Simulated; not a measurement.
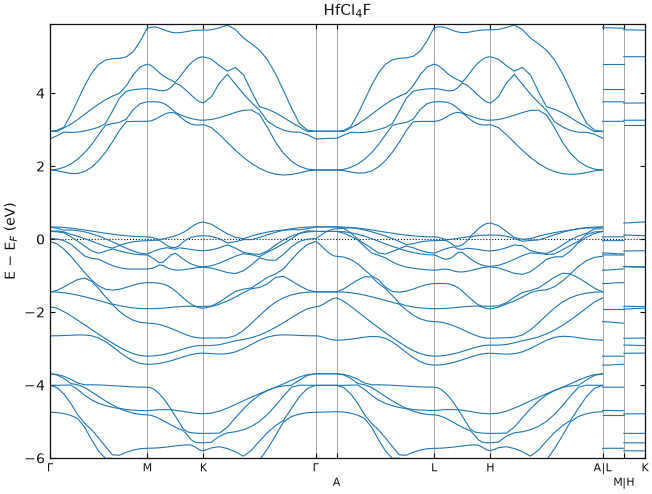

Band structure. Energies are counted from the Fermi level.

### What lattice type does the k path imply?

A hexagonal (primitive) lattice: the path Γ–M–K–Γ–A–L–H–A|L–M|H–K runs through the special points of its Brillouin zone.

System: HfCl₄F, space group P-6m2 (No. 187), 6 atoms in the cell.

Level of theory: DFT PBE, scalar-relativistic, plane waves, PAW, no spin polarisation, 12×12×4 k mesh, 420 eV cutoff, Gaussian smearing of 0.1 eV.

### Metal, semiconductor or insulator?

A metal: bands cross the Fermi level along this path.

### Which levels at K lie nearest to the Fermi level?

At K the nearest levels lie 0.32 eV below and 0.10 eV above the Fermi level.

The structure is an invented one, so it need not be a known or stable phase. The electron count is odd and the run has no spin polarisation, so a magnetic state may lie lower. Spin-orbit coupling is left out, which matters for Hf.

Time and hardware: the PBE single point behind this (6 atoms in its input) took 2 min (wall time) on one thread of Intel Xeon Platinum 8259CL (Skylake/Cascade Lake), with a peak memory of 0.76 GiB. The host was shared, and the program was a development build.
